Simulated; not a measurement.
# As_S in Ga2S3 (Cc), charge −1, part 2 of 2

How does the lattice of Ga2S3 (Cc) respond to As_S at charge −1, and which states lie at the filling edge? The model is a cell of 40 host atoms with 1 S taken out and 1 As put in.

Plane-wave PAW DFT, PBEsol; relaxation and single points of a defect supercell at fixed charge in a uniform background.

So far: Starting point; Geometry, PBEsol.

## Step 2: Geometry, PBEsol (continued)

Level of this step: plane-wave PAW DFT, PBEsol; relaxation of all atoms of a defect supercell at fixed charge in a uniform background.

Step by step:

```
step  energy less that of the first step (eV)  largest force component (eV/Å)
   1                                   0.0000                          1.6168
   2                                  -0.9063                          0.7128
   3                                  -1.1365                          0.1646
   4                                  -1.1610                          0.0794
   5                                  -1.1646                          0.1217
   6                                  -1.1718                          0.0289
   7                                  -1.1727                          0.0172
   8                                  -1.1729                          0.0066
```

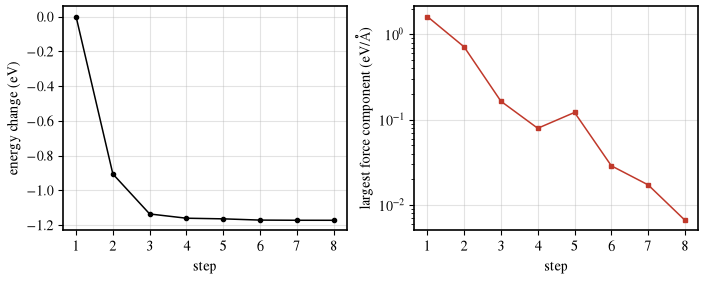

Energy and largest force along the relaxation.

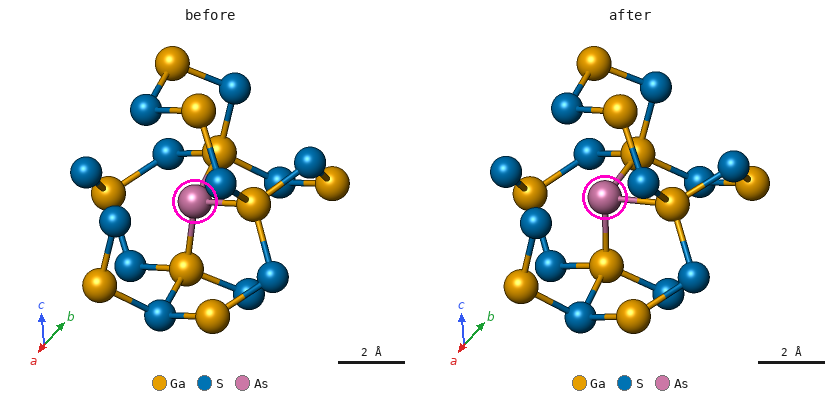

Before and after: the atoms that start within 5 Å of the centre. As21, which moves most, is ringed if it is among them.

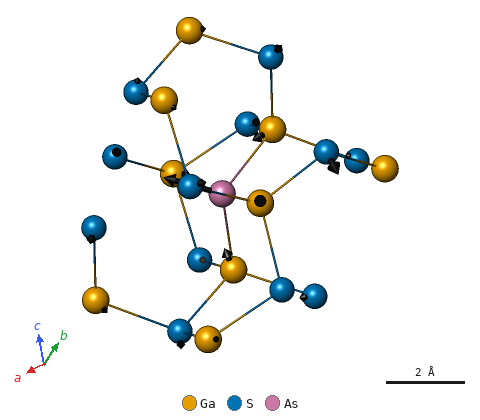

Displacements in the relaxation from the typed sites near the centre, exaggerated, the mean shift taken out; the longest in the cell stands for 0.40 Å.

The atoms that moved most (Å, from the sites as typed, ahead of the random displacement, the mean shift of all atoms taken out):

```
atom      dx      dy      dz  length
As21  -0.015   0.380  -0.109   0.396
 S37  -0.092  -0.057   0.119   0.160
 Ga1   0.011  -0.039  -0.115   0.122
 Ga5  -0.072   0.082   0.018   0.111
Ga13   0.079   0.076   0.010   0.110
 S35  -0.044   0.049   0.087   0.109
 S34   0.055  -0.042  -0.037   0.079
 S38   0.024  -0.028  -0.067   0.077
```

Final coordinates:

```xyz
40
Lattice="-3.6043 6.3936 6.0053 7.5183 0.0000 5.9969 11.1226 6.3936 -0.0085" Properties=species:S:1:pos:R:3 pbc="T T T"
Ga    1.9404    3.5807    2.1732
Ga    7.4897    6.7778    2.2695
Ga    3.8905    6.8121    8.2872
Ga    9.4440    9.9790    8.2891
Ga   11.1777    2.8469    5.3008
Ga   16.8307    5.9852    5.2726
Ga    5.6651    5.9196    5.2925
Ga   11.2707    9.1697    5.2775
Ga    3.7350    0.6239    2.2266
Ga    9.3075    3.7470    2.2124
Ga    5.6949    3.7815    8.2160
Ga   11.2386    6.9792    8.2529
Ga    7.5696    2.6496    5.2416
Ga   13.0698    5.7334    5.2363
Ga    1.9223    5.7983    5.2671
Ga    7.4924    8.9574    5.2276
S    -0.0252    2.5724    2.9966
S     5.5464    5.7424    2.9666
S     1.9415    5.7735    8.9707
S     7.5204    8.9216    8.9420
As    9.2884    4.1879    5.8609
S    14.8640    6.9969    5.9628
S     3.7525    7.0166    5.9798
S     9.3090   10.1778    5.9746
S     7.3905    2.6364    2.8921
S    12.9758    5.8160    2.9252
S     9.3826    5.8196    8.9790
S    14.9218    9.0055    8.9212
S     5.5283    3.6992    5.9167
S    11.1910    6.9375    5.9339
S     0.0322    6.9582    5.9356
S     5.6087   10.1343    5.8994
S     7.4687    0.6076    6.1196
S    13.1053    3.7039    6.0638
S     1.8833    3.7949    6.1961
S     7.4285    6.9538    6.1473
S     3.6382    2.5808    3.2250
S     9.3152    5.8074    3.0348
S     5.6547    5.7907    9.1366
S    11.2603    9.0146    9.1012
```

The largest force component ends at 0.0066 eV/Å, within the tolerance of 0.01 eV/Å. The energy fell by 1.17 eV, counted from the randomly displaced start.

Neighbours of As21 at the end:

```
atom  distance (Å)
 Ga5         2.384
Ga13         2.388
 Ga1         2.394
 S38         3.257
 S30         3.345
 S36         3.345
 S27         3.521
Ga10         3.675
```

## Step 3: Levels and charges at this geometry

This run also reports how far each state near the gap is spread.

qm1.point/input.yaml reads:

```yaml
crystal:
  checkpoint: "../qm1.relax.run"
  host: checkpoint
total_charge: -1
basis:
  ecutwfc: 420
  xc_grid: 2
hamiltonian:
  xc: pbesol
kpoints:
  mp_grid: { grid: [1, 1, 1], shift: [0.25, 0.25, 0.25] }
scf:
  occupations: { method: fixed }
  max_iter: 100
output:
  forces: true
  eigenvalues: true
  charged_corrections:
    epsilon: [[6.16, 0.0, -0.09], [0.0, 6.28, 0.0], [-0.09, 0.0, 6.43]]
    static_epsilon: [[9.45, 0.0, -1.87], [0.0, 9.32, 0.0], [-1.87, 0.0, 12.55]]
    defect_position: [0.212837, 0.784322, 0.375729]
  eigenstates: { localisation: true }
  populations: true
  band_densities: [{ bands: [v1, v1] }, { bands: [c1, c1] }]
  write_density: true
  write_potential: true
  volumetric_format: npy
checkpoint:
  read: "../qm1.relax.run"
  write: "../qm1.point.run"
  compress: false
  write_wavefunctions: false
  write_every: 100000
```

On the command line:

```bash
dft run input.yaml --threads 2 --pin off --max-ram 3768MiB --backend cpu --events-out ev --progress --plain --runs-dir out
```

Numbers of over 12 decimals in the logs are rounded to 6 here.

What it wrote:

```text
[...]
crystal.checkpoint: the structure is that of <dir>, a `relax` run, at its step 8: its result, under pbesol at a charge of -1 e; 40 atoms read, 0 with a starting moment; crystal.structure_sha256 for this input is
[...]
Crystal: 40 atoms, lattice volume = 853.735 Å³
Basis set: ecut = 420 eV, 16707 PW (Γ), exchange–correlation on 128×144×180 points (8 copies of the dense FFT grid, shifted against one another)
Bands: 221, of which v1, the nominal top of the filled ones, is band 181 counted from 1 (180 counted from 0)
Symmetry: 1 space group operations
[...]
k-points: 1
[...]
SCF iter   1: F=—  HF=-85076.446527 eV  |F-HF|=—  |Δ(HF+E_count)|=         —  Δρ=2.89e-6  dr2=7.42e-8  ethr=6.48e-11  ⟨swp⟩=3.0  Hψ=550  notcnv=0
[...]
SCF iter   2: F=-85076.446527 eV  HF=-85076.446527 eV  |F-HF|=7.29e-9  |Δ(HF+E_count)|=   6.21e-9  Δρ=1.52e-6  dr2=2.78e-8  ethr=2.05e-11  ⟨swp⟩=7.0  Hψ=1304  notcnv=0
SCF 1 converged in 2 iterations: F = -85076.446527 eV  dr2 = 2.78e-8
[...]
SCF converged after 2 iterations
Free energy (F): -85076.446527 eV
[...]
Internal energy: -85076.446527 eV  (E = F + TS)
E sigma→0 (E₀):  -85076.446527 eV
Fermi energy:    5.814365 eV
[...]
--- Forces (eV/Å), atoms counted from 1 ---
  atom   1  Ga    -0.00278957     0.00038936     0.00292628
  atom   2  Ga     0.00097910     0.00321961     0.00036003
  [... 2 atoms left out ...]
  atom   5  Ga     0.00268463     0.00050788    -0.00186328
  [... 7 atoms left out ...]
  atom  13  Ga     0.00044739     0.00026617    -0.00228118
  [... 7 atoms left out ...]
  atom  21  As     0.00150222     0.00378796    -0.00460477
  [... 5 atoms left out ...]
  atom  27  S     -0.00044818    -0.00152400     0.00233258
  [... 2 atoms left out ...]
  atom  30  S      0.00263012     0.00062395    -0.00042357
  atom  31  S      0.00359719    -0.00048845    -0.00229860
  [... 1 atom left out ...]
  atom  33  S     -0.00111047     0.00100741    -0.00008376
  [... 2 atoms left out ...]
  atom  36  S     -0.00051327     0.00082461     0.00231849
  [... 1 atom left out ...]
  atom  38  S     -0.00112707    -0.00132585    -0.00155882
  [... 2 atoms left out ...]
  max |Σ_I F_I| component: 1.36e-5 eV/Å
[...]
F Makov-Payne    = n/a  (the rows are of the electrons' constant alone; dft place-levels tells what screens the charge)
[...]
--- Band table (eV) ---
[...]
--- Löwdin populations: 40 sites ---
  site symbol       q [e]
     0     Ga     12.8203
     1     Ga     12.7384
  [... 2 atoms left out ...]
     4     Ga     12.8224
  [... 7 atoms left out ...]
    12     Ga     12.8270
  [... 7 atoms left out ...]
    20     As     15.0928
  [... 5 atoms left out ...]
    26      S      6.1045
  [... 2 atoms left out ...]
    29      S      6.0959
    30      S      6.0985
  [... 1 atom left out ...]
    32      S      6.2133
  [... 2 atoms left out ...]
    35      S      6.2029
  [... 1 atom left out ...]
    37      S      6.2005
  [... 2 atoms left out ...]
  spilling = 0.004487 (of n_electrons = 362.000000)
--- Band densities, each state counted as filled ---
  window                                       electrons  max residual (eV)  cut levels
  bands: [v1, v1]                               2.000000             2.2e-9           0
  bands: [c1, c1]                               2.000000             5.2e-5           0
```

Elapsed: 16 s, on 2 threads of Arm Neoverse V2, shared host; peak memory 1.3 GiB.

States next to the filling edge at the first k-point, on the run's own zero (eigenstates.tsv). The participation number counts the atoms that a state is spread over, of 40; bands count from 0.

```
spin  band  energy (eV)  occupation  participation  largest share on  share
both   175        5.049        2.00           14.8               S33   0.18
both   176        5.213        2.00           16.3               S39   0.13
both   177        5.298        2.00           13.0               S40   0.18
both   178        5.454        2.00           12.6               S33   0.15
both   179        5.682        2.00           11.5               S34   0.20
both   180        5.814        2.00            8.3              As21   0.25
both   181        8.187        0.00           33.8              Ga11   0.05
both   182        8.315        0.00           30.5               Ga2   0.07
both   183        8.326        0.00           34.3               Ga6   0.05
both   184        8.418        0.00           24.4              Ga16   0.12
both   185        8.496        0.00           27.6               Ga8   0.09
```

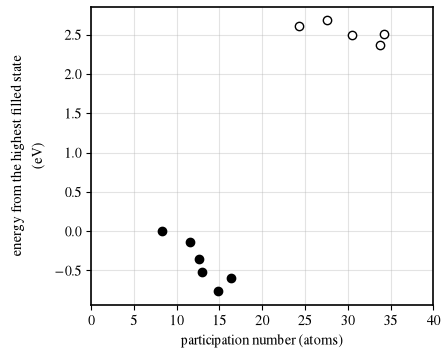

States next to the filling edge at the first k-point: energy against spread. Filled marks are occupied, open marks empty.

Under PBEsol at one point at (¼, ¼, ¼), the highest filled state is spread over 8 of 40 atoms, and the lowest empty one, 2.37 eV above it, is spread over 34 of 40 atoms.

Löwdin populations of the atoms near the centre, and their excess over far atoms of the same element, which can also hold differences between inequivalent host sites (the log counts sites from 0):

```
atom  distance from the centre (Å)  electrons  excess
As21                          0.39     15.093       -
 Ga5                          2.21     12.822   0.077
Ga13                          2.21     12.827   0.082
 Ga1                          2.22     12.820   0.075
 S38                          3.54      6.200   0.076
 S27                          3.62      6.104  -0.020
 S30                          3.65      6.096  -0.029
 S36                          3.67      6.203   0.078
```

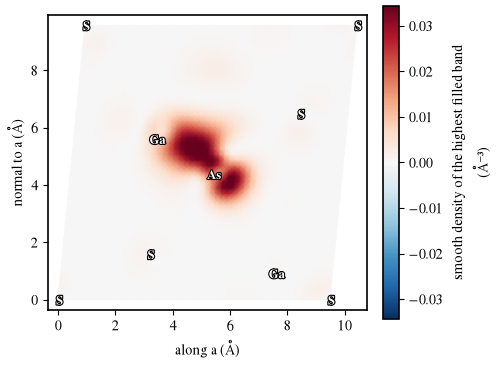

Smooth density of the highest filled band in the ab plane at fractional z = 0.380, through the centre, with atoms of Ga and As and S within 0.45 Å of it.

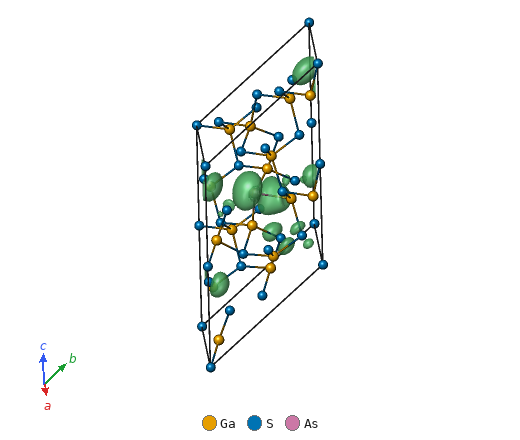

Surfaces of smooth density of the highest filled band = ±0.021 Å⁻³, which hold about 50 % of the integral of its size. The two colours are the two signs. Bonds to atoms that aren't drawn are left out.

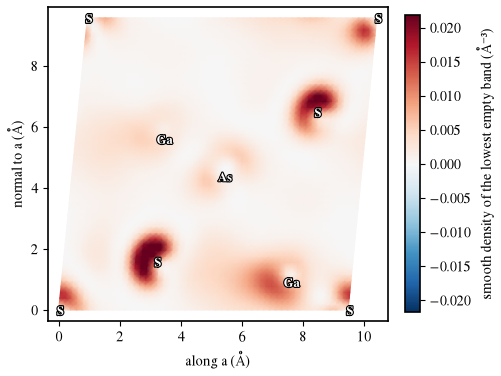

Smooth density of the lowest empty band in the ab plane at fractional z = 0.380, through the centre, with atoms of Ga and As and S within 0.45 Å of it.

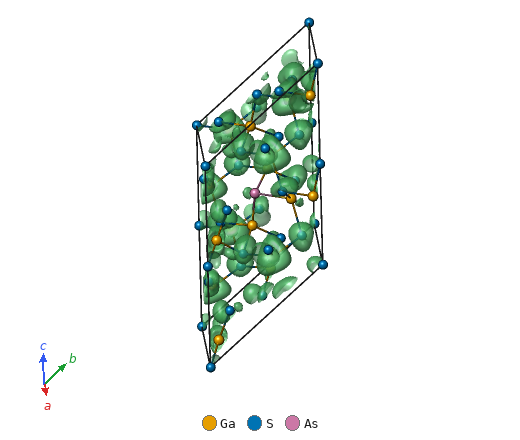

Surfaces of smooth density of the lowest empty band = ±0.0062 Å⁻³, which hold about 50 % of the integral of its size. The two colours are the two signs. Bonds to atoms that aren't drawn are left out.

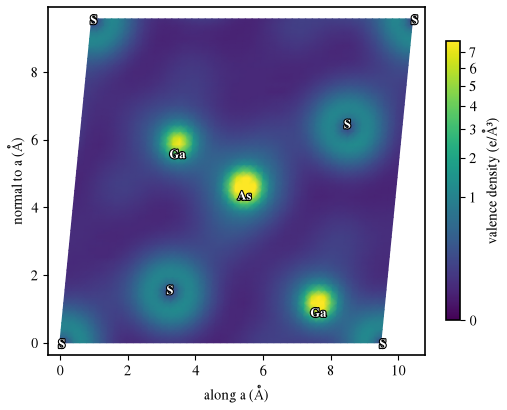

Valence density in the ab plane at fractional z = 0.380, through the centre, with atoms of Ga and As and S within 0.45 Å of it. It is the smooth field of the valence electrons, not physical close to the nuclei. The colour scale is stretched toward low values.

## Step 4: A variation

The first relaxation is repeated from another random start, with a change in its input.

qm1.try0/input.yaml reads:

```yaml
crystal:
  lattice:
    - [-3.60433986, 6.3936477, 6.00532851]
    - [7.51825007, 0.0, 5.99686304]
    - [11.12258993, 6.3936477, -0.00846546]
  atoms:
    - { symbol: Ga, position: [0.32505028, 0.05559393, 0.24172776] }
    - { symbol: Ga, position: [0.32505028, 0.05559393, 0.74172776] }
[... 2 atom lines left out ...]
    - { symbol: Ga, position: [0.00827224, 0.87237197, 0.42494972] }
[... 7 atom lines left out ...]
    - { symbol: Ga, position: [0.15922358, 0.71234853, 0.24405346] }
[... 3 atom lines left out ...]
    - { symbol: S, position: [0.36963043, 0.1252303, 0.03409942] }
[... 2 atom lines left out ...]
    - { symbol: S, position: [0.86963043, 0.6252303, 0.53409942] }
    - { symbol: As, position: [0.21590058, 0.77896014, 0.38036957] }
[... 5 atom lines left out ...]
    - { symbol: S, position: [0.54028686, 0.94651973, 0.37604038] }
[... 1 atom line left out ...]
    - { symbol: S, position: [0.37395962, 0.61284697, 0.20971314] }
    - { symbol: S, position: [0.37395962, 0.61284697, 0.70971314] }
[... 2 atom lines left out ...]
    - { symbol: S, position: [0.05019046, 0.96692292, 0.03646361] }
[... 2 atom lines left out ...]
    - { symbol: S, position: [0.55019046, 0.46692292, 0.53646361] }
[... 1 atom line left out ...]
    - { symbol: S, position: [0.21353639, 0.30357699, 0.69980954] }
[... 1 atom line left out ...]
    - { symbol: S, position: [0.71353639, 0.80357699, 0.69980954] }
  host:
    repeats: [1, 1, 1]
    atoms:
      - { symbol: Ga, position: [0.32505028, 0.05559393, 0.24172776] }
      - { symbol: Ga, position: [0.32505028, 0.05559393, 0.74172776] }
      # ... 38 more atoms of the perfect host
total_charge: -1
basis:
  ecutwfc: 420
  xc_grid: 2
hamiltonian:
  xc: pbesol
kpoints:
  mp_grid: { grid: [1, 1, 1], shift: [0.25, 0.25, 0.25] }
scf:
  occupations: { method: gaussian, width: 0.2 }
  max_iter: 100
output:
  forces: true
  charged_corrections:
    epsilon: [[6.16, 0.0, -0.09], [0.0, 6.28, 0.0], [-0.09, 0.0, 6.43]]
    static_epsilon: [[9.45, 0.0, -1.87], [0.0, 9.32, 0.0], [-1.87, 0.0, 12.55]]
    defect_position: [0.212837, 0.784322, 0.375729]
relax:
  f_tol: 0.01
  max_steps: 40
  random_displacement: { seed: 10044 }
```

What it wrote:

```text
[...]
Crystal: 40 atoms, lattice volume = 853.735 Å³
Basis set: ecut = 420 eV, 16707 PW (Γ), exchange–correlation on 128×144×180 points (8 copies of the dense FFT grid, shifted against one another)
Bands: 221, of which v1, the nominal top of the filled ones, is band 181 counted from 1 (180 counted from 0)
Symmetry: 1 space group operations
k-points: 1
[...]
SCF iter   1: F=—  HF=-85075.782291 eV  |F-HF|=—  |Δ(HF+E_count)|=         —  Δρ=1.13e-2  dr2=7.32e-1  ethr=1.77e-3  ⟨swp⟩=6.0  Hψ=944  notcnv=0
[...]
SCF iter   8: F=-85075.466656 eV  HF=-85075.466657 eV  |F-HF|=8.67e-7  |Δ(HF+E_count)|=   7.41e-6  Δρ=9.98e-6  dr2=9.29e-7  ethr=6.91e-10  ⟨swp⟩=4.0  Hψ=768  notcnv=0
SCF 1 converged in 8 iterations: F = -85075.466656 eV  dr2 = 9.29e-7
[...]
relax step   1: F+E_penalty+E_count = -85075.46665589 eV  Δ(F+E_penalty+E_count) = +0.000e0 eV  max|allowed force component| = 1.239e0 eV/Å  Δτ_max = 0.0000 Å  (8 SCF iters, dr2 threshold 2.50e-6 eV, accepted)
[...]
relax step   2: F+E_penalty+E_count = -85076.26163993 eV  Δ(F+E_penalty+E_count) = -7.950e-1 eV  max|allowed force component| = 5.744e-1 eV/Å  Δτ_max = 0.1961 Å  (5 SCF iters, dr2 threshold 9.60e-5 eV, accepted)
[...]
relax step   5: F+E_penalty+E_count = -85076.44470682 eV  Δ(F+E_penalty+E_count) = -6.039e-3 eV  max|allowed force component| = 3.939e-2 eV/Å  Δτ_max = 0.0321 Å  (7 SCF iters, dr2 threshold 1.75e-7 eV, accepted)
[...]
atom  39  S     -0.00005683    -0.00125980    -0.00096109
  atom  40  S     -0.00121673    -0.00074224    -0.00124162
  max |Σ_I F_I| component: 1.06e-5 eV/Å
[...]
--- Band table (eV) ---
[...]
--- Relaxed structure (9 steps of the walk, 9 accepted, 0 SCFs on fresh bases) ---
  F+E_penalty+E_count = -85076.44656679 eV   max|allowed force component| = 5.045e-3 eV/Å
  atoms:
    - { symbol: Ga, position: [0.314808, 0.046367, 0.246496] }
    - { symbol: Ga, position: [0.320957, 0.056961, 0.740188] }
    - { symbol: Ga, position: [0.824174, 0.555916, 0.242438] }
    - { symbol: Ga, position: [0.822424, 0.558789, 0.739335] }
    - { symbol: Ga, position: [0.018541, 0.864758, 0.427754] }
    - { symbol: Ga, position: [0.008425, 0.871068, 0.928555] }
    - { symbol: Ga, position: [0.505894, 0.375474, 0.420828] }
    - { symbol: Ga, position: [0.507616, 0.371880, 0.927808] }
[...]
- { symbol: Ga, position: [0.161946, 0.711325, 0.253656] }
    - { symbol: Ga, position: [0.155684, 0.717114, 0.742120] }
    - { symbol: Ga, position: [0.663015, 0.213599, 0.244787] }
    - { symbol: Ga, position: [0.657990, 0.212866, 0.744149] }
    - { symbol: S, position: [0.370549, 0.127555, 0.032971] }
    - { symbol: S, position: [0.366566, 0.127318, 0.532680] }
    - { symbol: S, position: [0.868960, 0.624670, 0.035215] }
    - { symbol: S, position: [0.862879, 0.626673, 0.533518] }
    - { symbol: As, position: [0.239896, 0.736430, 0.416462] }
    - { symbol: S, position: [0.214741, 0.779378, 0.880529] }
    - { symbol: S, position: [0.716340, 0.279340, 0.382097] }
    - { symbol: S, position: [0.713713, 0.281887, 0.878999] }
    - { symbol: S, position: [0.036684, 0.445139, 0.376738] }
[...]
- { symbol: S, position: [0.219600, 0.317275, 0.185061] }
    - { symbol: S, position: [0.206063, 0.299426, 0.703208] }
    - { symbol: S, position: [0.712990, 0.809217, 0.193593] }
    - { symbol: S, position: [0.711051, 0.805422, 0.699898] }
[key lines of the parts left out:]
SCF converged after 5 iterations
Free energy (F): -85076.446567 eV
Fermi energy:    7.000238 eV
```

Wall time 1.8 min (2 threads); peak memory 1.4 GiB; 3.5 min of CPU time.

What was changed: wide smearing. The energy stays within 0.1 meV, so this change doesn't matter here.

## Step 5: Outcome

```yaml
charge: −1
total_moment: none, the run has no spin polarisation
energy_gained_in_the_first_finished_relaxation_of_this_state_as_set_up: 1.17 eV, from the randomly displaced start
largest_displacement_from_the_ideal_sites: 0.40 Å
neighbours_of_as21: Ga 2.38, Ga 2.39, Ga 2.39, S 3.26, S 3.34, S 3.35 Å
move_of_as21_off_its_site: 0.40 Å
highest_filled_state_at_the_first_k_point: spread over 8 of 40 atoms
lowest_empty_state_at_the_first_k_point: 2.37 eV above it, spread over 34 of 40 atoms
```

In words: At charge −1 the cell relaxes by 1.17 eV from its start (a figure that depends in part on that start) in its first finished relaxation; after the last one (PBEsol) atoms stand up to 0.40 Å from the ideal sites; at the first k-point the highest filled state is spread over 8 of 40 atoms and the lowest empty one lies 2.37 eV above it. The energy fell by 1.173 eV from the randomly displaced start; against the sites as typed, As21 ends farthest off, by 0.40 Å, once the mean shift is taken out. Limits: one k-point off the zone centre stands for the whole zone; PBEsol makes the gap too small and tends to spread out bound carriers.

[Logs are printed without paths, hosts, clocks, repeated set-up lines and the standing remarks that a program may print on its own settings, such as how far it seeks lower states.]

[Hosts, paths, dates, database ids (printed as entryN), source tags and the programs' standing remarks are cut or masked in the printed files.]

[A defect's name tells the site on which it was built; relaxed atoms can leave that site.]

[For some hosts the program warned that the k-mesh of the response run may be too coarse for force constants and the static dielectric constant; such warnings are not shown here.]
